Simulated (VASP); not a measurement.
# The band structure of PtS₂

PtS₂ in the trigonal space group P3̄m1, a = 3.576 Å and c = 4.712 Å. These bands were calculated in VASP with the PBE functional (6 × 6 × 4 k-points). Zero is the top of the valence band.

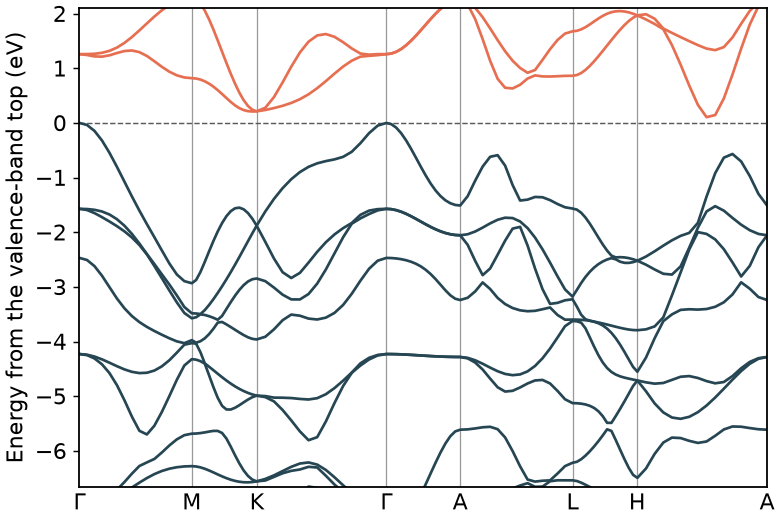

On the lines shown, the highest filled state is at Γ, the lowest empty one between A and H (about 47 % of the way from A). That makes an indirect gap of 0.11 eV. Vertical transitions start at 1.06 eV, between A and H (about 40 % of the way from A). No spin–orbit coupling is included, which for Pt changes the bands noticeably.

| point | highest filled (eV) | lowest empty (eV) | difference (eV) |
| --- | --- | --- | --- |
| Γ | 0.00 | 1.26 | 1.26 |
| M | −2.93 | 0.82 | 3.75 |
| K | −1.88 | 0.21 | 2.09 |
| A | −1.51 | 2.27 | 3.78 |
| L | −1.57 | 0.86 | 2.43 |
| H | −2.52 | 1.97 | 4.49 |

Some of these levels lie outside the frame of the plot.

Cost of the run (VASP, SCF and bands, PBE+D3(BJ), PtS2, 3 atoms, k-mesh 6×6×4, cutoff 400 eV): 12 s of wall time on 2 MPI ranks of Intel Xeon 6975P-C (Granite Rapids), shared host.
